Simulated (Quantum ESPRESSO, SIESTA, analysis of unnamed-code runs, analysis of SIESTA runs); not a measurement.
# Ge_Ga in GaN (F-43m): levels and formation energies (SIESTA), part 3 of 3

Question: at which Fermi levels does Ge_Ga in GaN (F-43m) change its charge? Model: a cell of 54 host atoms with 1 Ga taken out and 1 Ge put in.

SIESTA 5.4.2; SIESTA numerical-orbital DFT, PBEsol, DZP basis, PseudoDojo 0.4.1 potentials converted to PSML; charged supercells in a uniform background, point-charge correction with alignment at far sites.

So far. Step 2 (Band edges): The gap at this level is 1.65 eV.

## (3) Relaxing each charge state (continued)

Level of this step: SIESTA numerical-orbital DFT, PBEsol, DZP basis, PseudoDojo 0.4.1 potentials converted to PSML; relaxation of all atoms of a defect supercell (SIESTA).

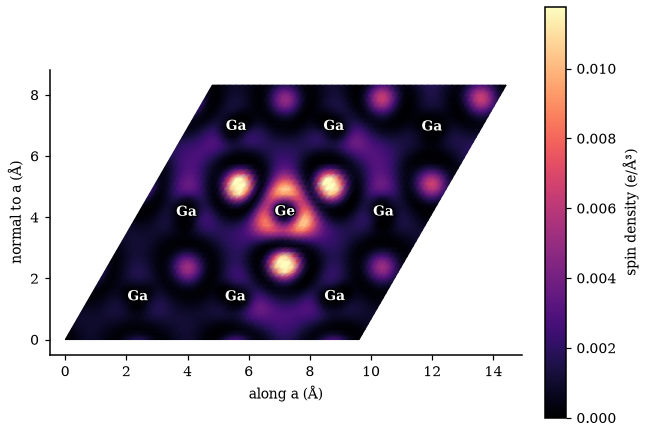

Spin density in the ac plane at fractional y = 0.667, through the centre, with atoms of Ga and Ge within 0.45 Å of it.

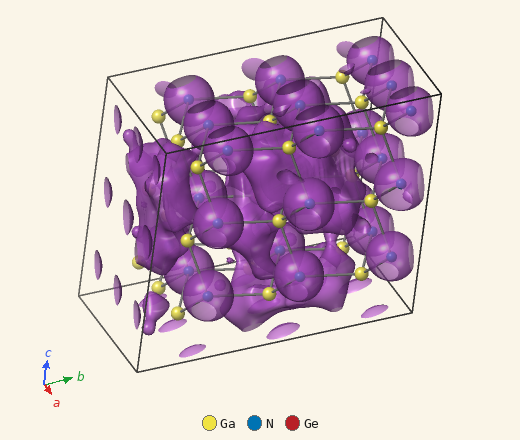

Surface of spin density = 0.0017 e/Å³, which holds about 70 % of the integral of its size.

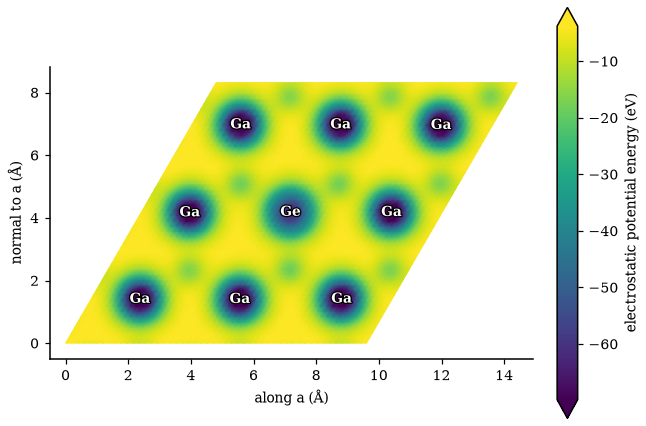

Electrostatic potential energy in the ac plane at fractional y = 0.667, through the centre, with atoms of Ga and Ge within 0.45 Å of it. With pseudopotentials it is smooth inside the atoms' cores, unlike the true potential.

The states that were run, at 2×2×2 shifted by half a step, on 1 MPI rank of Arm Neoverse V1, shared host:

```csv
charge,moment (μB),outcome,structures computed,largest displacement of a host atom from its site (Å),lowest empty less highest filled level (eV)
+1,0,converged,7,0.05,2.32
−1,0,converged,7,0.03,0.33
0,1,converged,7,0.03,-0.90
```

At charge 0 filled and empty levels, counted over both spins and all k-points, touch or overlap: the last carrier shares a level or a band, or the held moment keeps an electron of one spin above an empty level of the other.

Against the host's sites the lattice moves most at charge +1 (0.05 Å); the smallest move among the states is 0.03 Å.

## (4) Corrections and levels

A charged cell interacts with its images and the background. The point-charge term, screened by the static dielectric constant, takes that out, and the potential far from the defect is aligned with the host's. Chemical potentials: Ga (alpha-Ga (Cmce)), Ge (diamond) and N (N2 molecule), run alike.

By state, in eV; the first energy still holds the atoms taken out or put in:

```csv
charge,moment (μB),"energy over the host, electrons at the valence top",point-charge term,potential shift at far sites,its spread,correction
−1,0,-344.113,0.226,0.128,0.025,0.098
0,1,-347.073,0.000,-,-,0.000
+1,0,-350.006,0.226,-0.007,0.024,0.218
```

Potentials at atomic sites for charge −1, some of the atoms; distances and the model charge refer to the site on which the defect was built:

```csv
atom,distance from that site (Å),potential less the host's (eV),point-charge model (eV)
N36,1.942,-0.174,0.255
Ga5,3.209,-0.008,0.013
Ga29,3.214,0.003,0.012
Ga33,3.230,0.005,0.011
N4,3.755,0.014,-0.034
N46,3.760,0.018,-0.034
Ga43,4.529,0.069,-0.076
N20,4.929,0.033,-0.063
Ga15,5.535,0.044,-0.076
Ga37,5.542,0.070,-0.076
N38,5.876,0.068,-0.093
```

Over the charge states the far sites scatter by a standard deviation of up to 0.03 eV about the model once its mean shift is taken off, which is the uncertainty of the alignment.

Limit set by the element alone; other compounds of these elements are not counted. Chemical potentials from the elements' reference states: Ga 0.00 eV, N -1.56 eV, Ge 0.00 eV. Formation energies (Ga-rich), with the Fermi level at the valence top and at the conduction bottom (gap 1.65 eV):

```csv
charge,at valence top (eV),at conduction bottom (eV),correction included (eV)
+1,-0.27,1.38,0.22
0,2.44,2.44,0.00
−1,5.50,3.85,0.10
```

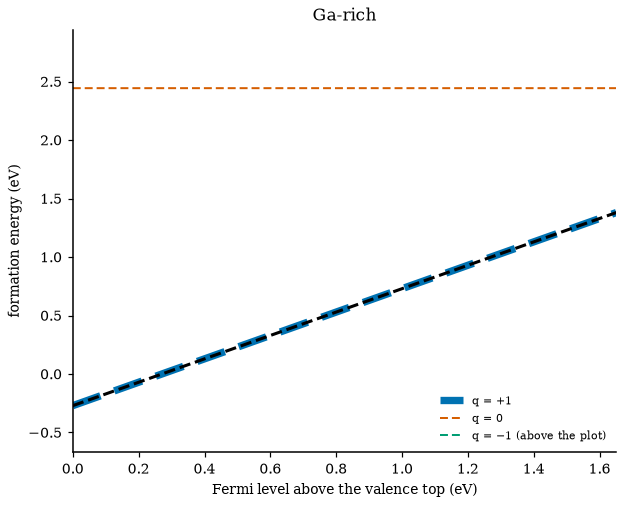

Formation energy against Fermi level; the thick line follows the lowest charge state.

Limit set by the element alone; other compounds of these elements are not counted. Chemical potentials from the elements' reference states: N 0.00 eV, Ga -1.56 eV, Ge 0.00 eV. Formation energies (N-rich), with the Fermi level at the valence top and at the conduction bottom (gap 1.65 eV):

```csv
charge,at valence top (eV),at conduction bottom (eV),correction included (eV)
+1,-1.83,-0.18,0.22
0,0.88,0.88,0.00
−1,3.94,2.29,0.10
```

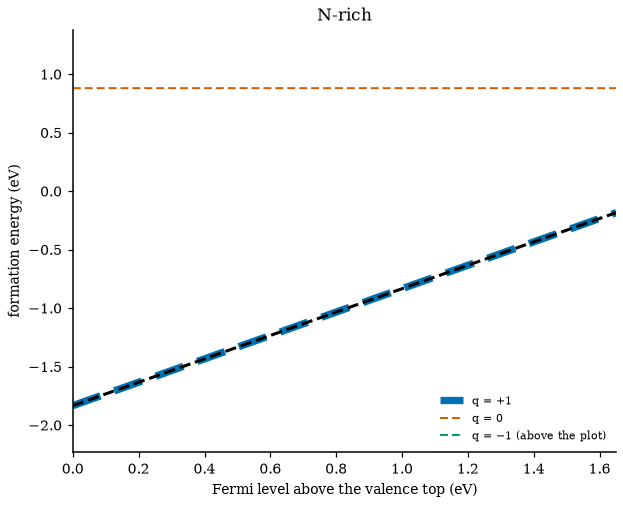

Formation energy against Fermi level; the thick line follows the lowest charge state.

So at this level: (+1/0) at 2.71 eV (2.93 without the correction) and (0/−1) at 3.06 eV (2.96 without the correction), in a gap of 1.65 eV. (+1/0) and (0/−1) lie outside the gap, so the charge beyond is not the lowest at any Fermi level in the gap, within the error of the correction.

## (5) Outcome

| Quantity | Value |
| --- | --- |
| gap of the host (SIESTA, PBEsol) | 1.65 eV |

In words: At the level trusted most (SIESTA, PBEsol, DZP, 2×2×2) no transition falls inside the gap of 1.65 eV: charge +1 is lowest across it. Of the charges placed (−1, 0 and +1), +1 is the lowest from 0.02 eV above the valence top to 0.02 eV below the conduction bottom, a gap of 1.65 eV. (+1/0) and (0/−1) reach a band edge before or after the correction; the carrier may then sit in a band, where the point-charge correction doesn't apply and the value depends on how these k-points fill the band, which is not corrected here. Only the charges −1, 0 and +1 were placed; others may be stable too. Compounds of Ge with the host's elements are not counted; they lower the chemical potential of the dopant and raise these formation energies. Limits: PBEsol makes the gap too small and tends to spread out bound carriers; where a gas molecule sets a chemical potential or the host's formation energy, its binding is uncorrected.

[Logs are printed without paths, hosts, clocks, repeated set-up lines and the standing remarks that a program may print on its own settings, such as how far it seeks lower states.]

[Hosts, paths, dates, database ids (printed as entryN), source tags and the programs' standing remarks are cut or masked in the printed files.]

[For some hosts the program warned that the k-mesh of the response run may be too coarse for force constants and the static dielectric constant; such warnings are not shown here.]

[Charge tables in the logs are Mulliken or Hirshfeld populations, whose sizes and signs can differ; where basis functions stand at a vacancy, SIESTA counts their charge against the missing atom's valence.]

[In relaxation paths of CP2K, step 0 can be the structure after the first move, since the trajectory file begins there, and the last row can be the final structure solved once more.]

[This study's Quantum ESPRESSO runs used version 7.5.]
